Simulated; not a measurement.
# C2H7FO2SeZr: one molecule under many settings

How do the results and run time of C2H7FO2SeZr respond when the settings are drawn wide?

Program: an electronic-structure code, Gaussian basis. Level of theory: the settings change from run to run. These are calculated values, not measurements.

### 1 The relaxed structure

The structure was relaxed beforehand with PBE0-D4 in a triple-zeta def2 set. Zr takes a core potential in def2 sets; no spin-orbit term is included.

SMILES `C[O][Zr]([OH])([F])[Se]C`, 14 atoms, charge 0, spin multiplicity 1.

Atoms are counted from 1 here; the program's logs count them from 0.

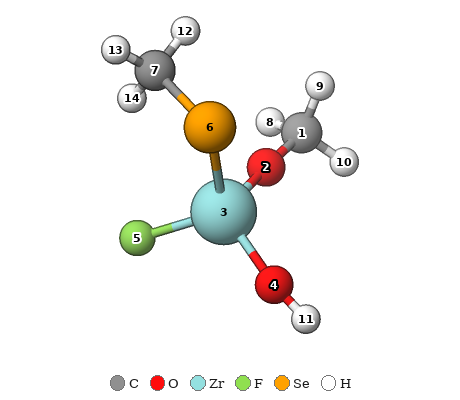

The structure; carbon grey, oxygen red, zirconium light teal, fluorine green, selenium orange, hydrogen white; atoms are numbered from 1 in the order of the file.

### 2 CCSD/def2-SVPD

This run has atoms shaken by 0.15 Å, relativity set to scalar, high accuracy.

Input file in.yaml:

```yaml
crystal:
  periodic: [false, false, false]
  atoms:
    - {symbol: C, position_ang: [1.261202, -2.098672, -0.145326]}
    - {symbol: O, position_ang: [0.062973, -1.175799, -0.236660]}
    - {symbol: Zr, position_ang: [-1.460801, -0.078634, 0.000038]}
    - {symbol: O, position_ang: [-2.800939, -0.687130, 0.969485]}
    - {symbol: F, position_ang: [-1.891888, 0.455314, -2.419077]}
    - {symbol: Se, position_ang: [-0.586591, 2.071740, 1.054324]}
    - {symbol: C, position_ang: [0.778171, 2.555305, -0.337511]}
    - {symbol: H, position_ang: [1.782698, -2.043593, -0.890814]}
    - {symbol: H, position_ang: [1.951364, -1.497240, 0.830598]}
    - {symbol: H, position_ang: [0.916087, -3.072681, 0.242766]}
    - {symbol: H, position_ang: [-3.318858, -1.339131, 1.387911]}
    - {symbol: H, position_ang: [1.916925, 1.817124, -0.098369]}
    - {symbol: H, position_ang: [0.476642, 3.235824, -0.464766]}
    - {symbol: H, position_ang: [0.292641, 1.801035, -1.190304]}
basis:
  gaussian: {orbitals: def2-SVPD}
hamiltonian: {xc: {name: HF}, pseudopotentials: {relativity: scalar}}
correlation: {method: ccsd}
accuracy: high
```

On the command line:

```bash
dft run in.yaml --threads 2 --pin off --events-out ev --progress --plain --max-ram 20480MiB --backend cuda --devices 0, --max-vram 18GiB
```

Standard output:

```text
Functional definition: HF
  name "HF"
  cite "Fock, Z. Phys. 61, 126 (1930) doi:10.1007/BF01340294"
  parent pbe
  exchange = exact_x
  correlation = 0
4777 factors; integrals over basis functions are off by at most 9.0e-9 eV
mean field evaluation 1: about -76096.5879 eV, gradient 6.6e1 eV
mean field evaluation 2: about -76096.7123 eV, gradient 6.6e1 eV
mean field evaluation 4: about -76105.3558 eV, gradient 5.0e0 eV
mean field evaluation 8: about -76105.4742 eV, gradient 6.9e-1 eV
mean field evaluation 16: about -76105.4761 eV, gradient 1.3e-8 eV
mean field -76105.47612205 eV, -2796.8246613410 hartree, gradient 1.5e-8 eV, S^2 0.000000; 0 other end points of the search recorded, 0 dependent functions left out
14 core orbitals not correlated: weight in the atoms' cores, before any rotation towards them, 1.000 or more for the frozen orbitals, at most 0.000 for the correlated occupied ones
reference -76105.47612205 eV, -2796.8246613410 hartree; 31, 31 occupied and 195, 195 virtual orbitals, 4777 factors
second order -38.93881599 eV of doubles, -0.00000000 eV of singles
cycle   1  -38.19275233 eV  change    7.5e-1 eV  update   2.1e-1
cycle   2  -39.32708234 eV  change    -1.1e0 eV  update   8.8e-2
cycle   3  -39.68679304 eV  change   -3.6e-1 eV  update   4.4e-2
cycle   4  -39.70703694 eV  change   -2.0e-2 eV  update   1.4e-2
cycle   5  -39.68725263 eV  change    2.0e-2 eV  update   6.4e-3
cycle   6  -39.68624188 eV  change    1.0e-3 eV  update   2.5e-3
cycle   7  -39.68841574 eV  change   -2.2e-3 eV  update   9.9e-4
cycle   8  -39.68784364 eV  change    5.7e-4 eV  update   4.3e-4
cycle   9  -39.68755246 eV  change    2.9e-4 eV  update   1.9e-4
cycle  10  -39.68786744 eV  change   -3.1e-4 eV  update   9.1e-5
cycle  11  -39.68771130 eV  change    1.6e-4 eV  update   5.0e-5
cycle  12  -39.68766053 eV  change    5.1e-5 eV  update   2.0e-5
cycle  13  -39.68768875 eV  change   -2.8e-5 eV  update   9.5e-6
cycle  14  -39.68768373 eV  change    5.0e-6 eV  update   4.7e-6
cycle  15  -39.68768468 eV  change   -9.5e-7 eV  update   2.1e-6
cycle  16  -39.68768719 eV  change   -2.5e-6 eV  update   1.1e-6
cycle  17  -39.68768742 eV  change   -2.2e-7 eV  update   4.7e-7
cycle  18  -39.68768724 eV  change    1.8e-7 eV  update   2.5e-7
cycle  19  -39.68770123 eV  change   -1.4e-5 eV  update   5.6e-7
cycle  20  -39.68770372 eV  change   -2.5e-6 eV  update   2.0e-7
cycle  21  -39.68770446 eV  change   -7.4e-7 eV  update   8.7e-8
cycle  22  -39.68770463 eV  change   -1.7e-7 eV  update   3.6e-8
cycle  23  -39.68770460 eV  change    2.5e-8 eV  update   1.5e-8
cycle  24  -39.68770459 eV  change    1.8e-8 eV  update   7.0e-9
cycle  25  -39.68770458 eV  change    1.4e-9 eV  update   3.6e-9
Total energy: -76145.16382664 eV, -2798.2831575832 hartree
Relativity: scalar
```

It took 14 s on 1 × H100 (card shared with other runs) with 2 threads, shared host; peak host memory 1.3 GiB.

T1 0.019.

### 3 BHLYP/ANO-RCC-VTZP

This run has D4 dispersion, the search for lower states set to light.

Input file in.yaml:

```yaml
crystal:
  periodic: [false, false, false]
  atoms:
    - {symbol: C, position_ang: [1.225875, -2.083781, 0.018796]}
    - {symbol: O, position_ang: [0.134473, -1.228651, -0.089407]}
    - {symbol: Zr, position_ang: [-1.342601, -0.034118, -0.058551]}
    - {symbol: O, position_ang: [-2.848852, -0.739104, 0.881388]}
    - {symbol: F, position_ang: [-1.755103, 0.413710, -1.878591]}
    - {symbol: Se, position_ang: [-0.576965, 2.104769, 1.167780]}
    - {symbol: C, position_ang: [0.821112, 2.401430, -0.193066]}
    - {symbol: H, position_ang: [1.704761, -2.213002, -0.956710]}
    - {symbol: H, position_ang: [1.961329, -1.674217, 0.718385]}
    - {symbol: H, position_ang: [0.908891, -3.065815, 0.383622]}
    - {symbol: H, position_ang: [-3.467634, -1.304306, 1.335033]}
    - {symbol: H, position_ang: [1.773282, 2.034982, 0.183064]}
    - {symbol: H, position_ang: [0.875657, 3.473558, -0.370421]}
    - {symbol: H, position_ang: [0.585795, 1.914536, -1.141312]}
basis:
  gaussian: {orbitals: ANO-RCC-VTZP}
hamiltonian: {xc: {name: BHLYP}, dispersion: d4}
scf: {lower_state_search: light}
output: {forces: true}
```

The command is unchanged.

Standard output:

```text
Functional definition: BHLYP
  name "BHLYP"
  cite "Becke, J. Chem. Phys. 98, 1372 (1993) doi:10.1063/1.464304"
  cite "Becke, Phys. Rev. A 38, 3098 (1988) doi:10.1103/PhysRevA.38.3098"
  cite "Lee, Yang & Parr, Phys. Rev. B 37, 785 (1988) doi:10.1103/PhysRevB.37.785"
  parameter a = 0.5
  exchange = (1 - a)*b88_x + a*exact_x
  correlation = lyp_c
3012 factors; their error is unknown
mean field evaluation 1: about -173033.8516 eV, gradient 8.7e1 eV
mean field evaluation 2: about -173013.6984 eV, gradient 1.4e2 eV
mean field evaluation 4: about -173047.0857 eV, gradient 5.3e0 eV
mean field evaluation 8: about -173047.1453 eV, gradient 4.4e-1 eV
mean field evaluation 16: about -173047.8198 eV, gradient 3.4e-3 eV
mean field -173047.81978387 eV, -6359.3900810320 hartree, gradient 3.3e-5 eV, S^2 0.000000; 0 other end points of the search recorded, 0 dependent functions left out
the calculation of the forces begins
reference -173047.82006435 eV, -6359.3900913394 hartree; 59, 59 occupied and 300, 300 virtual orbitals, 3012 factors
Total energy: -173048.29544993 eV, -6359.4075614374 hartree
Relativity: scalar
Atom 0 at     1.225875    -2.083781     0.018796 Å, force     0.203015    -0.152966     0.015630 eV/Å
Atom 1 at     0.134473    -1.228651    -0.089407 Å, force    -0.020057     0.000369     0.022160 eV/Å
Atom 2 at    -1.342601    -0.034118    -0.058551 Å, force     0.007820    -0.133117    -0.117761 eV/Å
Atom 3 at    -2.848852    -0.739104     0.881388 Å, force    -0.250705    -0.304663     0.195679 eV/Å
Atom 4 at    -1.755103     0.413710    -1.878591 Å, force     0.032795    -0.036816     0.177012 eV/Å
Atom 5 at    -0.576965     2.104769     1.167780 Å, force    -0.018211     0.014766     0.019938 eV/Å
Atom 6 at     0.821112     2.401430    -0.193066 Å, force     0.263170     0.096100    -0.245265 eV/Å
Atom 7 at     1.704761    -2.213002    -0.956710 Å, force    -0.168917     0.052817     0.316138 eV/Å
Atom 8 at     1.961329    -1.674217     0.718385 Å, force    -0.248859    -0.122795    -0.228063 eV/Å
Atom 9 at     0.908891    -3.065815     0.383622 Å, force     0.087501     0.328345    -0.119909 eV/Å
Atom 10 at    -3.467634    -1.304306     1.335033 Å, force     0.347471     0.339206    -0.261526 eV/Å
Atom 11 at     1.773282     2.034982     0.183064 Å, force    -0.304645     0.118177    -0.127832 eV/Å
Atom 12 at     0.875657     3.473558    -0.370421 Å, force    -0.012238    -0.349175     0.057968 eV/Å
Atom 13 at     0.585795     1.914536    -1.141312 Å, force     0.081860     0.149750     0.295830 eV/Å
Dipole moment:     0.244000    -0.595310     0.144675 e Å
```

Wall time 19 s (1 × H100 (card shared with other runs) with 2 threads, shared host); peak host memory 1.6 GiB.

Largest force 0.552 eV/Å, dipole 3.17 D.

### 4 wPBEh/def2-TZVPD

This run has charge +1, multiplicity 2.

in.yaml, as its differences from that of step 3:

```diff
@@ -18,5 +18,6 @@
 basis:
-  gaussian: {orbitals: ANO-RCC-VTZP}
-hamiltonian: {xc: {name: BHLYP}, dispersion: d4}
-scf: {lower_state_search: light}
+  gaussian: {orbitals: def2-TZVPD}
+total_charge: 1
+magnetization: {spin_polarized: true, initial_magnetization: 1}
+hamiltonian: {xc: {name: wPBEh}}
 output: {forces: true}
```

Launched as before.

Standard output:

```text
Functional definition: wPBEh
  name "wPBEh"
  cite "Heyd, Scuseria & Ernzerhof, J. Chem. Phys. 118, 8207 (2003) doi:10.1063/1.1564060"
  cite "Krukau, Vydrov, Izmaylov & Scuseria, J. Chem. Phys. 125, 224106 (2006) doi:10.1063/1.2404663"
  cite "Heyd & Scuseria, J. Chem. Phys. 120, 7274 (2004) doi:10.1063/1.1668634"
  cite "Ernzerhof & Perdew, J. Chem. Phys. 109, 3313 (1998) doi:10.1063/1.476928"
  cite "Perdew, Burke & Ernzerhof, Phys. Rev. Lett. 77, 3865 (1996) doi:10.1103/PhysRevLett.77.3865"
  parent pbe
  parameter a = 0.25
  parameter omega = 0.11/bohr
  exchange = wpbe_x - a*pbe_x_sr(omega) + a*exact_x_sr(omega)
  correlation = pbe_c
2122 factors; their error is unknown
218 factors; integrals over basis functions are off by at most 3.8e-6 eV
mean field evaluation 1: about -75584.0574 eV, gradient 9.2e1 eV
mean field evaluation 2: about -75334.9606 eV, gradient 2.4e2 eV
mean field evaluation 4: about -75612.1101 eV, gradient 2.3e1 eV
mean field evaluation 8: about -75614.3238 eV, gradient 2.4e-1 eV
mean field evaluation 16: about -75614.6317 eV, gradient 1.9e-3 eV
mean field evaluation 32: about -75614.4774 eV, gradient 1.3e0 eV
mean field -75614.63167144 eV, -2778.7864604872 hartree, gradient 5.7e-5 eV, S^2 0.754601; 4 other end points of the search recorded, 0 dependent functions left out
the calculation of the forces begins
reference -75614.63174112 eV, -2778.7864630478 hartree; 45, 44 occupied and 309, 310 virtual orbitals, 2122 factors
Total energy: -75614.63174112 eV, -2778.7864630478 hartree
Atom 0 at     1.225875    -2.083781     0.018796 Å, force     0.451169    -0.601293    -0.125557 eV/Å
Atom 1 at     0.134473    -1.228651    -0.089407 Å, force    -0.565370     1.125738     0.367996 eV/Å
Atom 2 at    -1.342601    -0.034118    -0.058551 Å, force    -1.169252    -2.749162    -1.537712 eV/Å
Atom 3 at    -2.848852    -0.739104     0.881388 Å, force     0.812616     0.611351    -0.352317 eV/Å
Atom 4 at    -1.755103     0.413710    -1.878591 Å, force     0.165264     0.076418     0.665022 eV/Å
Atom 5 at    -0.576965     2.104769     1.167780 Å, force     1.079998     1.524135     0.558662 eV/Å
Atom 6 at     0.821112     2.401430    -0.193066 Å, force    -0.406826     0.173948    -0.249122 eV/Å
Atom 7 at     1.704761    -2.213002    -0.956710 Å, force    -0.071624     0.045297     0.049086 eV/Å
Atom 8 at     1.961329    -1.674217     0.718385 Å, force    -0.077453     0.012369    -0.002026 eV/Å
Atom 9 at     0.908891    -3.065815     0.383622 Å, force    -0.021994     0.088969     0.005314 eV/Å
Atom 10 at    -3.467634    -1.304306     1.335033 Å, force    -0.198797    -0.192001     0.099087 eV/Å
Atom 11 at     1.773282     2.034982     0.183064 Å, force     0.047236    -0.074459     0.267046 eV/Å
Atom 12 at     0.875657     3.473558    -0.370421 Å, force     0.018430     0.093620     0.182523 eV/Å
Atom 13 at     0.585795     1.914536    -1.141312 Å, force    -0.063396    -0.134931     0.071996 eV/Å
Dipole moment:     0.600478     0.198046     0.492129 e Å
```

Wall time 14 s (1 × H100 (card shared with other runs) with 2 threads, shared host); peak host memory 1.1 GiB.

Largest force 3.360 eV/Å, ⟨S²⟩ 0.755.

### 5 wB97M-V/STO-3G

Set apart from the defaults: high accuracy.

in.yaml, as its differences from that of step 4:

```diff
@@ -18,6 +18,4 @@
 basis:
-  gaussian: {orbitals: def2-TZVPD}
-total_charge: 1
-magnetization: {spin_polarized: true, initial_magnetization: 1}
-hamiltonian: {xc: {name: wPBEh}}
-output: {forces: true}
+  gaussian: {orbitals: STO-3G}
+hamiltonian: {xc: {name: wB97M-V}}
+accuracy: high
```

On the command line:

```bash
dft run in.yaml --threads 2 --pin off --events-out ev --progress --plain --max-ram 20480MiB --backend cpu
```

Standard output:

```text
Functional definition: wB97M-V
  name "wB97M-V"
  cite "Mardirossian & Head-Gordon, J. Chem. Phys. 144, 214110 (2016) doi:10.1063/1.4952647"
  cite "Becke, J. Chem. Phys. 107, 8554 (1997) doi:10.1063/1.475007"
  cite "Vydrov & Van Voorhis, J. Chem. Phys. 133, 244103 (2010) doi:10.1063/1.3521275"
  # Of w^i u^j: cxij and so on, Table III.
  parameter omega = 0.3/bohr
  parameter cx = 0.15
  parameter cx01 = 1.007
  parameter cx10 = 0.259
  parameter css00 = 0.443
  parameter css04 = -1.437
  parameter css10 = -4.535
  parameter css20 = -3.390
  parameter css43 = 4.278
  parameter cos00 = 1.000
  parameter cos10 = 1.358
  parameter cos20 = 2.924
  parameter cos21 = -8.812
  parameter cos60 = -1.390
  parameter cos61 = 9.142
  parameter b = 6.0
  parameter c = 0.01
  gx(w, u) = 1 - cx + cx01*u + cx10*w
  gss(w, u) = css00 + css04*u^4 + css10*w + css20*w^2 + css43*w^4*u^3
  gos(w, u) = cos00 + cos10*w + (cos20 + cos21*u)*w^2 + (cos60 + cos61*u)*w^6
  exchange = spin_sum(e_x_unif_sr(omega)*gx(b97_w, b97_u_x)) + cx*exact_x_sr(omega) + exact_x_lr(omega)
  correlation = spin_sum(e_c_pw_mod_same_spin*gss(b97_w, b97_u_same))
      + integral(e_c_pw_mod_opposite_spin*gos(b97_w_opposite, b97_u_opposite)) + vv10(b, c)
1556 factors; integrals over basis functions are off by at most 4.0e-8 eV
381 factors; integrals over basis functions are off by at most 1.0e-9 eV
mean field evaluation 1: about -168883.5698 eV, gradient 3.2e1 eV
mean field evaluation 2: about -168884.2260 eV, gradient 3.5e1 eV
mean field evaluation 4: about -168887.5106 eV, gradient 1.4e0 eV
mean field evaluation 8: about -168887.4373 eV, gradient 5.6e-2 eV
mean field evaluation 16: about -168887.4373 eV, gradient 1.9e-5 eV
mean field -168887.43726285 eV, -6206.4988433933 hartree, gradient 6.0e-8 eV, S^2 0.000000; 0 other end points of the search recorded, 0 dependent functions left out
reference -168887.43726703 eV, -6206.4988435468 hartree; 59, 59 occupied and 18, 18 virtual orbitals, 1556 factors
Total energy: -168887.43726703 eV, -6206.4988435468 hartree
```

Run time: 89 s. Hardware: 2 threads, shared host; peak memory 0.95 GiB.

### 6 HSE06/def2-mTZVP

Options: charge -1, multiplicity 2, density fitting with def2-universal-jkfit, D4 dispersion.

in.yaml, as its differences from that of step 5:

```diff
@@ -18,4 +18,6 @@
 basis:
-  gaussian: {orbitals: STO-3G}
-hamiltonian: {xc: {name: wB97M-V}}
-accuracy: high
+  gaussian: {orbitals: def2-mTZVP, fitting: {mean_field: def2-universal-jkfit}}
+total_charge: -1
+magnetization: {spin_polarized: true, initial_magnetization: 1}
+hamiltonian: {xc: {name: HSE06}, dispersion: d4}
+output: {forces: true}
```

Same command.

Standard output:

```text
Functional definition: HSE06
  name "HSE06"
  cite "Heyd, Scuseria & Ernzerhof, J. Chem. Phys. 118, 8207 (2003) doi:10.1063/1.1564060"
  cite "Krukau, Vydrov, Izmaylov & Scuseria, J. Chem. Phys. 125, 224106 (2006) doi:10.1063/1.2404663"
  cite "Heyd & Scuseria, J. Chem. Phys. 120, 7274 (2004) doi:10.1063/1.1668634"
  cite "Ernzerhof & Perdew, J. Chem. Phys. 109, 3313 (1998) doi:10.1063/1.476928"
  cite "Perdew, Burke & Ernzerhof, Phys. Rev. Lett. 77, 3865 (1996) doi:10.1103/PhysRevLett.77.3865"
  parent pbe
  parameter a = 0.25
  parameter omega = 0.11/bohr
  # The whole range is PBE's own exchange, as in plane waves. The composition of these papers is wPBEh.
  exchange = pbe_x - a*pbe_x_sr(omega) + a*exact_x_sr(omega)
  correlation = pbe_c
1028 factors; integrals over basis functions are off by at most 1.6e0 eV
1028 factors; integrals over basis functions are off by at most 1.9e-7 eV
mean field evaluation 1: about -75608.6678 eV, gradient 5.3e1 eV
mean field evaluation 2: about -75572.4509 eV, gradient 1.1e2 eV
mean field evaluation 4: about -75619.0628 eV, gradient 1.4e1 eV
mean field evaluation 8: about -75620.1931 eV, gradient 6.8e-1 eV
mean field evaluation 16: about -75620.1965 eV, gradient 7.4e-3 eV
mean field evaluation 32: about -75620.1965 eV, gradient 9.8e-5 eV
mean field evaluation 64: about -75620.1692 eV, gradient 5.2e-1 eV
mean field evaluation 96: about -75620.1284 eV, gradient 1.4e0 eV
mean field evaluation 128: about -75620.1448 eV, gradient 2.2e0 eV
mean field -75620.20009492 eV, -2778.9910962757 hartree, gradient 6.8e-8 eV, S^2 0.752340; 20 other end points of the search recorded, 0 dependent functions left out
the calculation of the forces begins
reference -75620.20017928 eV, -2778.9910993759 hartree; 46, 45 occupied and 149, 150 virtual orbitals, 1028 factors
Total energy: -75620.50565576 eV, -2779.0023254295 hartree
Atom 0 at     1.225875    -2.083781     0.018796 Å, force    -0.551469     0.462792    -0.034240 eV/Å
Atom 1 at     0.134473    -1.228651    -0.089407 Å, force     1.139917    -1.078432    -0.234483 eV/Å
Atom 2 at    -1.342601    -0.034118    -0.058551 Å, force     1.293458     0.763118    -0.297962 eV/Å
Atom 3 at    -2.848852    -0.739104     0.881388 Å, force    -1.986280    -0.621014     1.297006 eV/Å
Atom 4 at    -1.755103     0.413710    -1.878591 Å, force    -0.350517     0.254946    -1.075732 eV/Å
Atom 5 at    -0.576965     2.104769     1.167780 Å, force    -0.547199     0.078123     0.444992 eV/Å
Atom 6 at     0.821112     2.401430    -0.193066 Å, force     0.400213     0.328494    -0.166547 eV/Å
Atom 7 at     1.704761    -2.213002    -0.956710 Å, force     0.096130    -0.053197    -0.041307 eV/Å
Atom 8 at     1.961329    -1.674217     0.718385 Å, force     0.191536     0.045050     0.102265 eV/Å
Atom 9 at     0.908891    -3.065815     0.383622 Å, force    -0.008205    -0.197884     0.049079 eV/Å
Atom 10 at    -3.467634    -1.304306     1.335033 Å, force     0.017465    -0.093479     0.031929 eV/Å
Atom 11 at     1.773282     2.034982     0.183064 Å, force     0.190181    -0.059083    -0.021418 eV/Å
Atom 12 at     0.875657     3.473558    -0.370421 Å, force     0.158689     0.271661    -0.087289 eV/Å
Atom 13 at     0.585795     1.914536    -1.141312 Å, force    -0.043918    -0.101095     0.033706 eV/Å
Dipole moment:     0.028164    -0.307406     0.269033 e Å
```

Run time: 3.7 min. Hardware: 2 threads, shared host; peak memory 1.7 GiB.

Largest force 2.452 eV/Å, ⟨S²⟩ 0.752.

### 7 rPW86-PBE/STO-3G

Options: a grid of angular degree 11, the search for lower states set to full.

in.yaml, as its differences from that of step 6:

```diff
@@ -18,6 +18,4 @@
 basis:
-  gaussian: {orbitals: def2-mTZVP, fitting: {mean_field: def2-universal-jkfit}}
-total_charge: -1
-magnetization: {spin_polarized: true, initial_magnetization: 1}
-hamiltonian: {xc: {name: HSE06}, dispersion: d4}
-output: {forces: true}
+  gaussian: {orbitals: STO-3G, final_grid: {core_spheres: 5, valence_spheres: 4, degree: 11}}
+hamiltonian: {xc: {name: rPW86-PBE}}
+scf: {lower_state_search: full}
```

Same command.

Standard output:

```text
Functional definition: rPW86-PBE
  name "rPW86-PBE"
  cite "Murray, Lee & Langreth, J. Chem. Theory Comput. 5, 2754 (2009) doi:10.1021/ct900365q"
  cite "Perdew, Burke & Ernzerhof, Phys. Rev. Lett. 77, 3865 (1996) doi:10.1103/PhysRevLett.77.3865"
  parent pbe
  exchange = rpw86_x
  correlation = pbe_c
969 factors; integrals over basis functions are off by at most 5.2e-5 eV
mean field evaluation 1: about -168943.9653 eV, gradient 1.6e1 eV
mean field evaluation 2: about -168943.8114 eV, gradient 1.6e1 eV
mean field evaluation 4: about -168944.3851 eV, gradient 7.9e0 eV
mean field evaluation 8: about -168944.6040 eV, gradient 9.3e-2 eV
mean field evaluation 16: about -168944.6035 eV, gradient 4.7e-5 eV
mean field evaluation 32: about -168944.6026 eV, gradient 4.6e-1 eV
mean field evaluation 64: about -168944.6737 eV, gradient 5.1e0 eV
mean field -168944.60353309 eV, -6208.5996650757 hartree, gradient 4.7e-5 eV, S^2 0.000000; 3 other end points of the search recorded, 0 dependent functions left out
reference -168944.60372982 eV, -6208.5996723055 hartree; 59, 59 occupied and 18, 18 virtual orbitals, 969 factors
Total energy: -168944.60372982 eV, -6208.5996723055 hartree
```

Wall time 3.1 s (2 threads, shared host).

(Continued in part 2 of 2.)

Hardware used for the timed runs behind this: 2 threads (processor not recorded), plus one NVIDIA H100 GPU for 3 of the runs. Some GPUs were shared, and the program was a development build.
